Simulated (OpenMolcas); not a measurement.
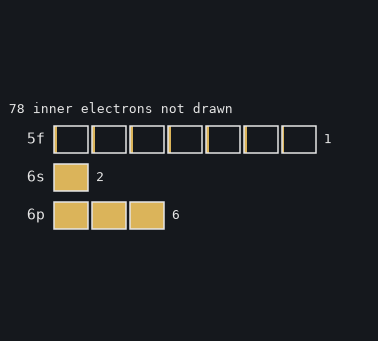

**Figure 1.** The outer shells of the leading configuration of the lowest level: a box for each of the 2l + 1 orbitals, shaded by the share of the shell that is filled, with the electron count at the right.

## Multiconfigurational calculation for Pa⁴⁺

System: Pa⁴⁺, among 6 point charges of −1 e at 2.74 Å, octahedron (Oh), whose field is part of the energies.
Method: state-averaged CASSCF, active space 1 electron in the shell 5f, basis ANO-RCC-VTZP, DKH2 scalar Hamiltonian, spin-orbit coupling by RASSI with atomic mean-field integrals (OpenMolcas).

## Log (extracts)
```
--- SEWARD ---
Basis set label: PA.ANO-RCC...9S8P6D4F2G1H.

      Electronic valence basis set:
      ------------------
      Associated Effective Charge  91.000000 au
      Associated Actual Charge     91.000000 au
      Nuclear Model: Point charge

      Shell  nPrim  nBasis  Cartesian Spherical Contaminant
         s      27       9        X
         p      24       8        X
         d      18       6                 X
         f      14       4                 X
         g       6       2                 X
         h       3       1                 X
                  Relativistic Douglas-Kroll-Hess integrals:
                    - DKH order of Hamiltonian: 2
                    - DKH order of Properties : 0
                  Atomic mean-field integrals
--- RASSCF ---
Wave function specifications:
      -----------------------------

      Number of closed shell electrons          86
      Number of electrons in active shells       1
      Max number of holes in RAS1 space          0
      Max nr of electrons in RAS3 space          0
      Number of inactive orbitals               43
      Number of active orbitals                  7
      Number of secondary orbitals              70
      Spin quantum number                      0.5
      State symmetry                             2
Orbital specifications:
      -----------------------

      Symmetry species                           1   2
                                                ag  au
      Frozen orbitals                            0   0
      Inactive orbitals                         21  22
      Active orbitals                            0   7
      RAS1 orbitals                              0   0
      RAS2 orbitals                              0   7
      RAS3 orbitals                              0   0
      Secondary orbitals                        36  34
      Deleted orbitals                           0   0
      Number of basis functions                 57  63
      Number of CSFs                             7
      Number of root(s) required                 7
      Iter CI   SX   CI       RASSCF       Energy    max ROT     max BLB   max BLB  Level Ln srch  Step   QN
          iter iter root      energy       change     param      element    value   shift minimum  type update
 Nr of preliminary CI iterations:   1
      Total energies have been shifted. Add               -27000.00 au
        1   1   11    0  -179.96990293    0.00E+00  -1.63E-01*  21  31 2  2.12E-01*  0.12   0.00    SX    NO
        2   1   11    0  -180.05518966   -8.53E-02*  3.80E-02   17  31 1  6.80E-02*  0.27   0.00    SX    NO
        3   1   10    0  -180.06167690   -6.49E-03*  1.09E-02   13  26 2  1.81E-02*  0.23   0.00    SX    NO
        4   1    9    0  -180.06241668   -7.40E-04*  4.71E-03   16  30 1  7.95E-03*  0.25   0.00    SX    NO
        5   1    8    0  -180.06251569   -9.90E-05*  1.08E-03   18  32 1 -2.69E-03*  0.24   0.74    QN   YES
        6   1    7    0  -180.06253111   -1.54E-05*  7.30E-05   21  31 2  2.53E-04*  0.24   1.02    QN   YES
        7   1    6    0  -180.06253124   -1.24E-07*  2.96E-05   22  26 2  7.88E-05   0.24   1.41    LS   YES
        8   1    6    0  -180.06253125   -1.13E-08*  1.95E-05   22  26 2  4.41E-05   0.24   1.00    QN   YES
        9   1    5    0  -180.06253125   -5.56E-09   1.21E-05   22  26 2  1.86E-05   0.24   1.39    QN   YES
      Convergence after  9 iterations
       10   1    5    0  -180.06253125   -9.28E-10   1.21E-05   20  34 1 -2.94E-06   0.24   1.39    QN   YES
      Natural orbitals and occupation numbers for root  1
      sym 2:   0.000000   1.000000   0.000000  -0.000000  -0.000000   0.000000  -0.000000
      Natural orbitals and occupation numbers for root  2
      sym 2:   0.000000   0.000000   1.000000  -0.000000  -0.000000   0.000000   0.000000
      Natural orbitals and occupation numbers for root  3
      sym 2:  -0.000000  -0.000000   0.000000   0.000000  -0.000000   1.000000   0.000000
::    RASSCF root number  1 Total energy: -27180.06533736
::    RASSCF root number  2 Total energy: -27180.06320929
::    RASSCF root number  3 Total energy: -27180.06320929
::    RASSCF root number  4 Total energy: -27180.06320929
::    RASSCF root number  5 Total energy: -27180.06091784
::    RASSCF root number  6 Total energy: -27180.06091784
::    RASSCF root number  7 Total energy: -27180.06091784
--- RASSI ---
SPIN-FREE ENERGIES:
  (Shifted by EMIN (a.u.) =     -27180.0653373607)

 SF State       Relative EMIN(au)   Rel lowest level(eV)    D:o, cm**(-1)      L_eff

     1             0.0000000000        0.0000000000              0.0000         3.0
     2             0.0021280682        0.0579076848            467.0570         3.0
     3             0.0021280682        0.0579076848            467.0570         3.0
     4             0.0021280682        0.0579076848            467.0570         3.0
     5             0.0044195166        0.1202611722            969.9718         3.0
     6             0.0044195166        0.1202611722            969.9718         3.0
     7             0.0044195166        0.1202611722            969.9718         3.0
     Dipole printing threshold changed to   1.00000000E+00
Eigenvalues of complex Hamiltonian:
   -----------------------------------
  (Shifted by EMIN (a.u.) =     -27180.0653373607)

 SO State       Relative EMIN(au)   Rel lowest level(eV)    D:o, cm**(-1)     J-value

     1            -0.0153752586        0.0000000000              0.0000         2.0
     2            -0.0153752586        0.0000000000              0.0000         2.0
     3            -0.0130713858        0.0626915727            505.6416         1.4
     4            -0.0130713858        0.0626915727            505.6416         1.4
     5            -0.0130713858        0.0626915709            505.6416         2.4
     6            -0.0130713858        0.0626915709            505.6416         2.4
     7             0.0133573328        0.7818536425           6306.0749         2.8
     8             0.0133573328        0.7818536425           6306.0749         2.8
     9             0.0154510797        0.8388273968           6765.5992         3.1
    10             0.0154510798        0.8388273989           6765.5992         2.5
    11             0.0154510797        0.8388273968           6765.5992         3.1
    12             0.0154510798        0.8388273989           6765.5992         2.5
    13             0.0169012920        0.8782896829           7083.8840         2.8
    14             0.0169012920        0.8782896829           7083.8840         2.8
Weights of the five most important spin-orbit-free states for each spin-orbit state.

 SO State  Total energy (au)           Spin-free states, spin, and weights
 -------------------------------------------------------------------------------------------------------
    1        -0.015375       1 0.5  0.4649    4 0.5  0.1784    2 0.5  0.1784    3 0.5  0.1784    7 0.5  0.0000
    2        -0.015375       1 0.5  0.4649    4 0.5  0.1784    2 0.5  0.1784    3 0.5  0.1784    7 0.5  0.0000
    3        -0.013071       7 0.5  0.3537    6 0.5  0.2402    3 0.5  0.2368    4 0.5  0.0936    2 0.5  0.0640
    4        -0.013071       7 0.5  0.3537    6 0.5  0.2402    3 0.5  0.2368    4 0.5  0.0936    2 0.5  0.0640
    5        -0.013071       5 0.5  0.3920    2 0.5  0.1989    4 0.5  0.1693    6 0.5  0.1636    7 0.5  0.0500
    6        -0.013071       5 0.5  0.3920    2 0.5  0.1989    4 0.5  0.1693    6 0.5  0.1636    7 0.5  0.0500
    7         0.013357       1 0.5  0.5351    2 0.5  0.1550    4 0.5  0.1550    3 0.5  0.1550    6 0.5  0.0000
    8         0.013357       1 0.5  0.5351    2 0.5  0.1550    4 0.5  0.1550    3 0.5  0.1550    6 0.5  0.0000
    9         0.015451       3 0.5  0.3673    7 0.5  0.2232    6 0.5  0.1668    4 0.5  0.1408    2 0.5  0.0975
   10         0.015451       2 0.5  0.3062    4 0.5  0.2629    5 0.5  0.2586    6 0.5  0.0961    7 0.5  0.0397
   11         0.015451       3 0.5  0.3673    7 0.5  0.2232    6 0.5  0.1668    4 0.5  0.1408    2 0.5  0.0975
   12         0.015451       2 0.5  0.3062    4 0.5  0.2629    5 0.5  0.2586    6 0.5  0.0961    7 0.5  0.0397
```

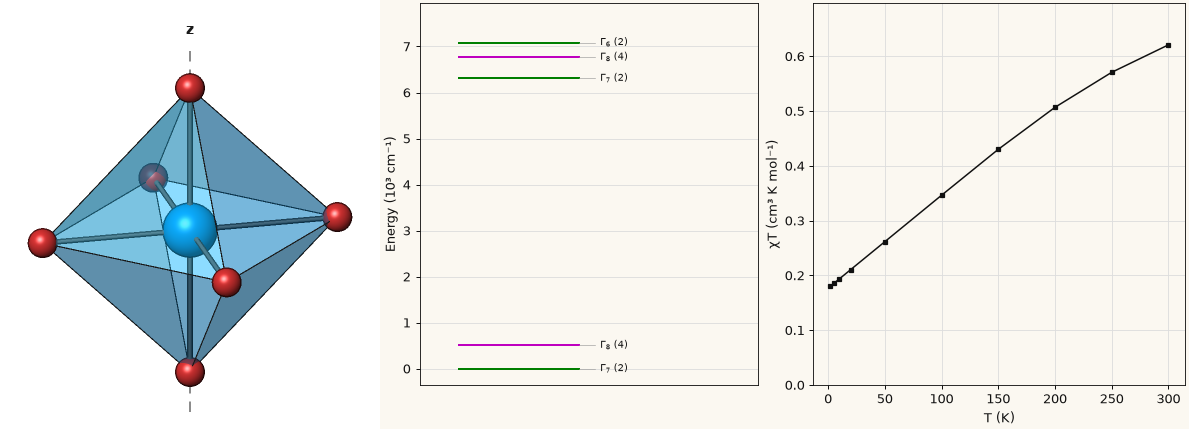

**Figure 2.** Pa⁴⁺ (5f) among 6 point charges of −1 e at 2.74 Å, arranged as: octahedron (Oh), with its levels and susceptibility. Labels give the representation in O, Td, D4 or D3 as the site allows (double group for half-integer spin) where it could be assigned and, in brackets, the degeneracy; spin-free states, where drawn, share the zero of the spin-orbit levels. Powder susceptibility by Van Vleck's formula. The ground level is Γ₇, a Kramers doublet, 100 % from states of spin multiplicity 2, effective J = 2.50, with |mJ| = 3/2 the largest share (83 %). Its principal g values are 1.37, 1.37 and 1.37, isotropic. The next level lies at 506 cm⁻¹ (Γ₈). The lowest J multiplet spreads over 506 cm⁻¹. χT is 0.180 cm³ K mol⁻¹ at 2 K and 0.621 at 300 K, an effective moment of 2.23 μB.

## The input
```
&GATEWAY
Coord
1

Pa 0.0 0.0 0.0
Basis=ANO-RCC-VTZP
Group=XYZ
NoMove
AngMom=0.0 0.0 0.0
AMFI
XField
3 Angstrom 0
2.740000 0.000000 0.000000 -1.000000
0.000000 2.740000 0.000000 -1.000000
0.000000 0.000000 2.740000 -1.000000
&SEWARD
&RASSCF
FileOrb=start.orb
Symmetry=2
Spin=2
nActEl=1 0 0
Inactive=21 22
Ras2=0 7
CIRoot=7 7 1
SDav=7
CIMx=300
Iter=120 100
PrWF=0.3
OrbListing=Nothing
MaxOrb=0
>>> COPY $Project.JobIph JOB001
&RASSI
NrOfJobIphs=1 7
1 2 3 4 5 6 7
IphNames
JOB001
EJob
SpinOrbit
DIPRint=1.0
SOCoupling=1000.0
Subsets=2
Property=9
'ANGMOM' 1 'ANGMOM' 2 'ANGMOM' 3 'MLTPL  1' 1 'MLTPL  1' 2 'MLTPL  1' 3
'AMFI' 1 'AMFI' 2 'AMFI' 3
SOProperty=3
'ANGMOM' 1 'ANGMOM' 2 'ANGMOM' 3
```

The file start.orb holds starting orbitals from an earlier step. A driver script formed the levels outside the program, from RASSI's spin-orbit matrix and the active-space energies, averaged over the components of each term or state.

Launched with:
```bash
OMP_NUM_THREADS=1 MOLCAS_MEM=2252 MOLCAS_PROJECT=a pymolcas a.inp > a.log  # once for each step of the input, in one work folder
```

## Key numbers

| quantity | value |
| --- | --- |
| outcome | converged |
| energy of the lowest spin-free term | −27180.06534 hartree |
| energy of the lowest spin-orbit level | −27180.08071 hartree |
| largest spread among components of a term | 0.0 cm⁻¹ |
| hardware | 1 CPU thread, shared host |
| wall time | 4.4 s |

## Remarks

Caveats: point charges have no covalency.
